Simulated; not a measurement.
**Geometry relaxation, with input and output: C₅H₁₂NSi (part 1 of 2)**

System: C₅H₁₂NSi, multiplicity 2.
Method: UKS PBE0-D4/def2-SVP.

The input holds or restrains some coordinates. Forces given for the steps count only the free coordinates.

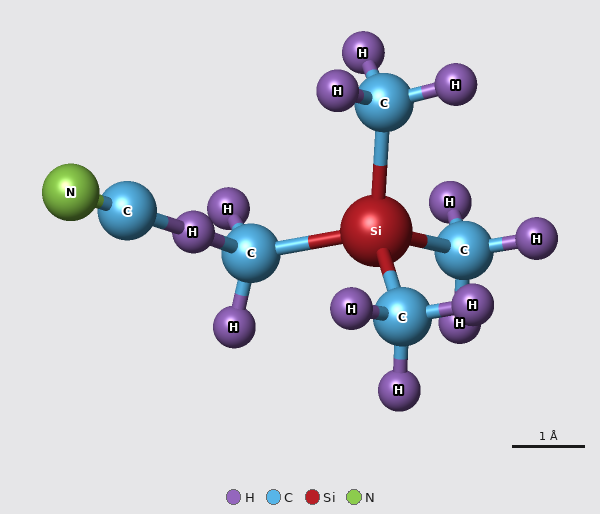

Fig. 1: The input geometry (ball-and-stick view, seen at a tilt). Bond lengths as drawn: C–H 1.09 to 1.35 Å, C–N 1.14 Å and C–Si 1.90 to 1.91 Å.

Input:
```yaml
crystal:
  periodic: [false, false, false]
  atoms:
    - {symbol: H, position_ang: [2.100200, -0.351700, 0.193900]}
    - {symbol: C, position_ang: [1.158100, -1.059200, -0.266100]}
    - {symbol: Si, position_ang: [-0.455700, -0.077600, -0.112200]}
    - {symbol: C, position_ang: [-0.347700, 1.450800, -1.245800]}
    - {symbol: C, position_ang: [-0.664700, 0.458200, 1.705300]}
    - {symbol: C, position_ang: [-1.921100, -1.187600, -0.638600]}
    - {symbol: C, position_ang: [3.160700, 0.328700, 0.668900]}
    - {symbol: N, position_ang: [4.062600, 0.899500, 1.075400]}
    - {symbol: H, position_ang: [1.472800, -1.277000, -1.282000]}
    - {symbol: H, position_ang: [1.205300, -1.965100, 0.330400]}
    - {symbol: H, position_ang: [-0.241400, 1.167700, -2.289100]}
    - {symbol: H, position_ang: [0.503600, 2.074500, -0.987500]}
    - {symbol: H, position_ang: [-1.238600, 2.066500, -1.164900]}
    - {symbol: H, position_ang: [0.127900, 1.136000, 2.010000]}
    - {symbol: H, position_ang: [-1.609600, 0.970000, 1.862000]}
    - {symbol: H, position_ang: [-0.641200, -0.394600, 2.377800]}
    - {symbol: H, position_ang: [-1.998700, -2.066800, -0.006700]}
    - {symbol: H, position_ang: [-1.813600, -1.526300, -1.664200]}
    - {symbol: H, position_ang: [-2.859000, -0.646000, -0.566700]}
basis:
  gaussian: {orbitals: def2-SVP}
magnetization: {spin_polarized: true, initial_magnetization: 1}
hamiltonian: {xc: pbe0, dispersion: d4}
relax: {f_tol: 0.04, max_steps: 150, escape_saddle: false, constraints: [{distance: [0, 6]}, {distance: [0, 1]}]}
```

Command:
```bash
dft run in.yaml --threads 4 --pin off --events-out ev --progress --plain --max-ram 66560MiB --backend cuda --devices 0, --max-vram 37GiB
```

Log:
```
Functional definition: PBE0
  name "PBE0"
  cite "Adamo & Barone, J. Chem. Phys. 110, 6158 (1999) doi:10.1063/1.478522"
  cite "Perdew, Burke & Ernzerhof, Phys. Rev. Lett. 77, 3865 (1996) doi:10.1103/PhysRevLett.77.3865"
  parent pbe
  parameter a = 0.25
  parameter kappa = 0.804
  parameter beta = 0.06672455060314922
  exchange = (1 - a)*pbe_x(kappa = kappa, mu = beta*pi^2/3) + a*exact_x
  correlation = pbe_c(beta = beta)
1814 factors; integrals over basis functions are off by at most 3.4e-4 eV
mean field evaluation 1: about -14712.6849 eV, gradient 5.5e1 eV
mean field evaluation 2: about -14704.8777 eV, gradient 6.7e1 eV
mean field evaluation 4: about -14726.6946 eV, gradient 2.0e0 eV
mean field evaluation 8: about -14726.7676 eV, gradient 1.3e-1 eV
mean field evaluation 16: about -14726.7682 eV, gradient 1.1e-3 eV
mean field -14726.76817094 eV, -541.1987481202 hartree, gradient 4.5e-5 eV, S^2 0.761293; 0 other end points of the search recorded, 0 dependent functions left out
the calculation of the forces begins
reference -14726.76820480 eV, -541.1987493644 hartree; 32, 31 occupied and 130, 131 virtual orbitals, 1814 factors
relax step   1: F+E_penalty+E_count = -14727.12552322 eV  Δ(F+E_penalty+E_count) = +0.000e0 eV  max|allowed force component| = 1.991e0 eV/Å  Δτ_max = 0.0000 Å  (35 SCF iters, accepted)
  distance H 0 - C 6 held at 1.346562 Å   reaction = +1.9013e0 eV/Å
  distance H 0 - C 1 held at 1.264796 Å   reaction = -4.7072e-1 eV/Å
these checks for a lower state are left out or cut short: starts, cluster_reference, orbital_swaps, neighbouring_geometries, increment
1814 factors; integrals over basis functions are off by at most 3.6e-4 eV
mean field -14726.88340978 eV, -541.2029830692 hartree, gradient 2.5e-5 eV, S^2 0.761756; 0 other end points of the search recorded, 0 dependent functions left out
[... from here on the field's lines of each further geometry are left out, up to the last ...]
relax step   2: F+E_penalty+E_count = -14727.24524709 eV  Δ(F+E_penalty+E_count) = -1.197e-1 eV  max|allowed force component| = 3.385e-1 eV/Å  Δτ_max = 0.0777 Å  (38 SCF iters, accepted)
relax step   3: F+E_penalty+E_count = -14727.25617257 eV  Δ(F+E_penalty+E_count) = -1.093e-2 eV  max|allowed force component| = 1.606e-1 eV/Å  Δτ_max = 0.0620 Å  (40 SCF iters, accepted)
relax step   4: F+E_penalty+E_count = -14727.25898846 eV  Δ(F+E_penalty+E_count) = -2.816e-3 eV  max|allowed force component| = 1.074e-1 eV/Å  Δτ_max = 0.0726 Å  (37 SCF iters, accepted)
relax step   5: F+E_penalty+E_count = -14727.26111522 eV  Δ(F+E_penalty+E_count) = -2.127e-3 eV  max|allowed force component| = 2.634e-1 eV/Å  Δτ_max = 0.1255 Å  (38 SCF iters, accepted)
relax step   6: F+E_penalty+E_count = -14727.26205637 eV  Δ(F+E_penalty+E_count) = -9.412e-4 eV  max|allowed force component| = 1.728e-1 eV/Å  Δτ_max = 0.0456 Å  (39 SCF iters, accepted)
relax step   7: F+E_penalty+E_count = -14727.26259094 eV  Δ(F+E_penalty+E_count) = -5.346e-4 eV  max|allowed force component| = 1.475e-1 eV/Å  Δτ_max = 0.0351 Å  (39 SCF iters, accepted)
relax step   8: F+E_penalty+E_count = -14727.26336257 eV  Δ(F+E_penalty+E_count) = -7.716e-4 eV  max|allowed force component| = 4.102e-2 eV/Å  Δτ_max = 0.0417 Å  (39 SCF iters, accepted)
relax step   9: F+E_penalty+E_count = -14727.26355720 eV  Δ(F+E_penalty+E_count) = -1.946e-4 eV  max|allowed force component| = 9.927e-2 eV/Å  Δτ_max = 0.0512 Å  (39 SCF iters, accepted)
relax step  10: F+E_penalty+E_count = -14727.26369972 eV  Δ(F+E_penalty+E_count) = -1.425e-4 eV  max|allowed force component| = 5.412e-2 eV/Å  Δτ_max = 0.0127 Å  (31 SCF iters, accepted)
the calculation of the forces begins
reference -14726.89305532 eV, -541.2033375366 hartree; 32, 31 occupied and 130, 131 virtual orbitals, 1814 factors
relax step  11: F+E_penalty+E_count = -14727.26377688 eV  Δ(F+E_penalty+E_count) = -7.716e-5 eV  max|allowed force component| = 4.281e-3 eV/Å  Δτ_max = 0.0164 Å  (32 SCF iters, accepted)
  distance H 0 - C 6 held at 1.346562 Å   reaction = +3.5675e-1 eV/Å
  distance H 0 - C 1 held at 1.264796 Å   reaction = -1.1959e0 eV/Å
1814 factors; integrals over basis functions are off by at most 3.5e-4 eV
mean field evaluation 96: about -14726.8446 eV, gradient 1.1e0 eV
```

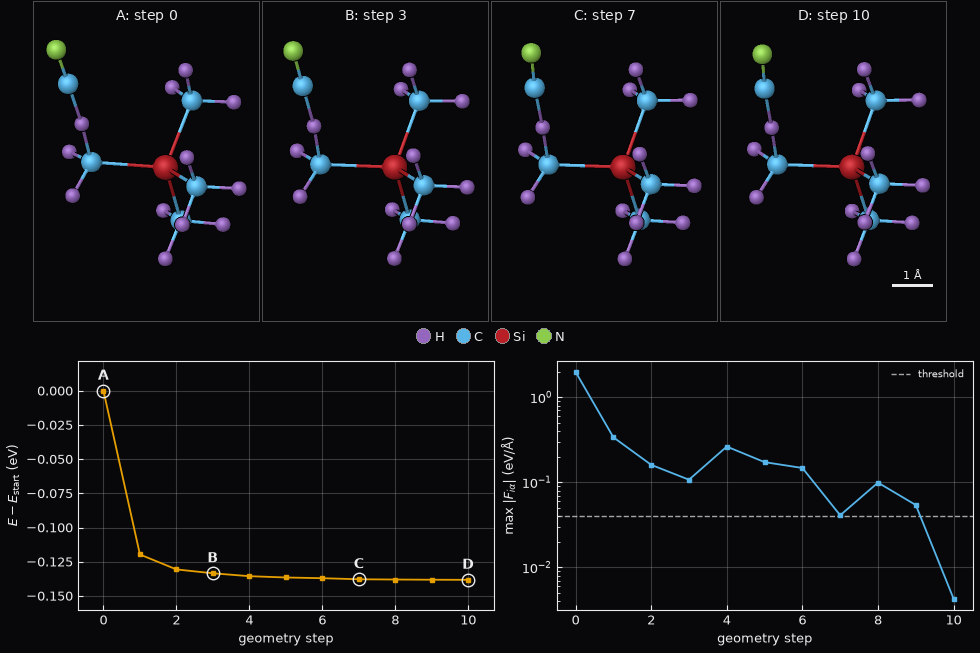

Fig. 2: Frames of the restrained relaxation (ball-and-stick view, seen at a tilt) above the curves, on which the letters mark them (the first geometry is step 0 here and step 1 in the log).

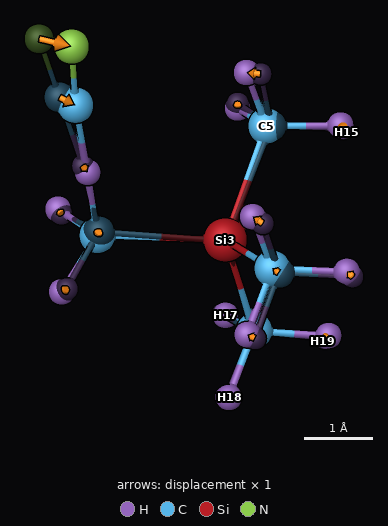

Fig. 3: Start (faint) and end (solid) with the displacements as orange arrows, at true length (ball-and-stick view, seen at a tilt). The two geometries are laid on each other by the best rigid fit. The largest move after the best rigid fit is that of N8, 0.51 Å. By element the largest moves are N 0.51 Å, C 0.27 Å, H 0.22 Å, Si 0.03 Å. Among the contacts that change: Si3–C4 1.906 → 1.876 Å, C7–N8 1.142 → 1.162 Å, C2–H10 1.086 → 1.100 Å. Among the angles that change: H1–C2–Si3 108.4° → 100.7°, H1–C7–N8 179.6° → 175.2°, Si3–C2–H9 115.3° → 118.7°. The energy falls by 0.138 eV in 10 geometry steps. Largest force component: 2 eV/Å at the start, 0.0043 eV/Å at the end. (Atoms are counted from 1 in the order of the input.)

```
mean field -14726.89302224 eV, -541.2033363209 hartree, gradient 1.8e-5 eV, S^2 0.761670; 1 other end points of the search recorded, 0 dependent functions left out
the calculation of the forces begins
reference -14726.89305532 eV, -541.2033375366 hartree; 32, 31 occupied and 130, 131 virtual orbitals, 1814 factors
Total energy: -14727.26380996 eV, -541.2169625180 hartree
Atom 0 at     1.989809    -0.365535     0.135050 Å, force     1.095297     0.978880     0.499002 eV/Å
Atom 1 at     1.101640    -1.168576    -0.272367 Å, force    -0.841983    -0.758619    -0.385500 eV/Å
Atom 2 at    -0.450097    -0.097308    -0.096216 Å, force     0.003874    -0.002877    -0.000067 eV/Å
Atom 3 at    -0.243882     1.408455    -1.195286 Å, force    -0.000913    -0.000915     0.001143 eV/Å
Atom 4 at    -0.610449     0.400253     1.704963 Å, force    -0.001813    -0.001227    -0.000262 eV/Å
Atom 5 at    -1.920112    -1.138697    -0.644162 Å, force    -0.003047     0.001687     0.000028 eV/Å
Atom 6 at     2.953914     0.469057     0.567703 Å, force    -0.256149    -0.222278    -0.114414 eV/Å
Atom 7 at     3.714845     1.254182     0.959857 Å, force     0.003432     0.004281     0.000540 eV/Å
Atom 8 at     1.466480    -1.408374    -1.281877 Å, force    -0.000506    -0.000939    -0.000813 eV/Å
Atom 9 at     1.238865    -2.016887     0.414213 Å, force    -0.001167     0.001256    -0.000035 eV/Å
Atom 10 at    -0.125999     1.122363    -2.252336 Å, force     0.000690     0.000529     0.000040 eV/Å
Atom 11 at     0.641603     1.993175    -0.899031 Å, force     0.000263    -0.000103     0.000025 eV/Å
Atom 12 at    -1.122410     2.068995    -1.121717 Å, force     0.000669     0.000005    -0.000063 eV/Å
Atom 13 at     0.270736     0.973596     2.034402 Å, force    -0.000151     0.000447    -0.000250 eV/Å
Atom 14 at    -1.499249     1.032817     1.857680 Å, force    -0.000632     0.001124     0.000564 eV/Å
Atom 15 at    -0.708320    -0.480417     2.359124 Å, force     0.000267    -0.000463    -0.000165 eV/Å
Atom 16 at    -2.030320    -2.038887    -0.020068 Å, force     0.000472    -0.000458     0.000328 eV/Å
Atom 17 at    -1.818833    -1.457788    -1.692940 Å, force     0.000600     0.000247     0.000208 eV/Å
Atom 18 at    -2.848320    -0.550425    -0.557093 Å, force     0.000796    -0.000577    -0.000311 eV/Å
Dipole moment:    -0.843813    -0.495565    -0.294156 e Å
```

Trajectory as extended XYZ (Å, eV, eV/Å), 11 frames, from step=1 to step=11:
```
19
Properties=species:S:1:pos:R:3:forces:R:3 step=1 energy=-14727.12552
H     2.1002   -0.3517    0.1939    0.9758   0.8177   0.5138
C     1.1581   -1.0592   -0.2661   -1.4469  -0.4214  -0.4223
Si   -0.4557   -0.0776   -0.1122   -0.3315   0.6146   0.2126
C    -0.3477    1.4508   -1.2458   -0.0193  -0.7622   0.5272
C    -0.6647    0.4582    1.7053    0.1296  -0.2847  -0.8693
C    -1.9211   -1.1876   -0.6386    0.8760   0.3638   0.2077
C     3.1607    0.3287    0.6689   -2.2843  -1.4715  -1.0399
N     4.0626    0.8995    1.0754    1.9907   1.2828   0.9055
H     1.4728   -1.2770   -1.2820    0.3243  -0.0070  -0.4812
H     1.2053   -1.9651    0.3304    0.1802  -0.3760   0.4067
H    -0.2414    1.1677   -2.2891    0.0518  -0.1992  -0.5084
H     0.5036    2.0745   -0.9875    0.4355   0.2637   0.1834
H    -1.2386    2.0665   -1.1649   -0.4787   0.2589   0.0912
H     0.1279    1.1360    2.0100    0.4248   0.3240   0.0877
H    -1.6096    0.9700    1.8620   -0.4908   0.2522   0.0002
H    -0.6412   -0.3946    2.3778    0.0119  -0.4631   0.2886
H    -1.9987   -2.0668   -0.0067   -0.0079  -0.4342   0.3513
H    -1.8136   -1.5263   -1.6642    0.0859  -0.1497  -0.5345
H    -2.8590   -0.6460   -0.5667   -0.4269   0.3913   0.0796
19
Properties=species:S:1:pos:R:3:forces:R:3 step=2 energy=-14727.24525
H     2.0316   -0.3585    0.1766    1.0904   0.8640   0.5455
C     1.1137   -1.0952   -0.2865   -0.9029  -0.6239  -0.3993
Si   -0.4573   -0.0544   -0.1018   -0.1271   0.0413  -0.0013
C    -0.3388    1.4521   -1.2341    0.0209  -0.3019   0.2189
C    -0.6537    0.4634    1.7038    0.0887  -0.1171  -0.3385
C    -1.8828   -1.1839   -0.6337    0.2322   0.2210   0.1008
C     3.0850    0.3329    0.6516   -0.0526  -0.0355  -0.0277
N     3.9959    0.9268    1.0664   -0.2281  -0.1287  -0.0961
H     1.4778   -1.2964   -1.3030    0.0370   0.0032  -0.0537
H     1.2081   -1.9883    0.3467    0.0204  -0.0249   0.0440
H    -0.2302    1.1539   -2.2851    0.0109  -0.0384  -0.1069
H     0.5249    2.0744   -0.9655    0.0939   0.0802   0.0311
H    -1.2412    2.0712   -1.1499   -0.1061   0.0754   0.0146
H     0.1682    1.1238    2.0113    0.0813   0.0668   0.0376
H    -1.5977    1.0041    1.8520   -0.0982   0.0648   0.0086
H    -0.6554   -0.4095    2.3702   -0.0068  -0.0839   0.0591
H    -1.9549   -2.0702    0.0090   -0.0051  -0.0868   0.0783
H    -1.7681   -1.5192   -1.6721    0.0194  -0.0213  -0.1120
H    -2.8254   -0.6269   -0.5560   -0.1678   0.0457  -0.0031
```

The PBE0-D4/def2-SVP run behind this (19 atoms in its input) took 22 s (wall time) on one NVIDIA H100 GPU, with 4 threads of AMD EPYC 7R13. The host and GPU were shared, so the time is rough. The program was a development build.
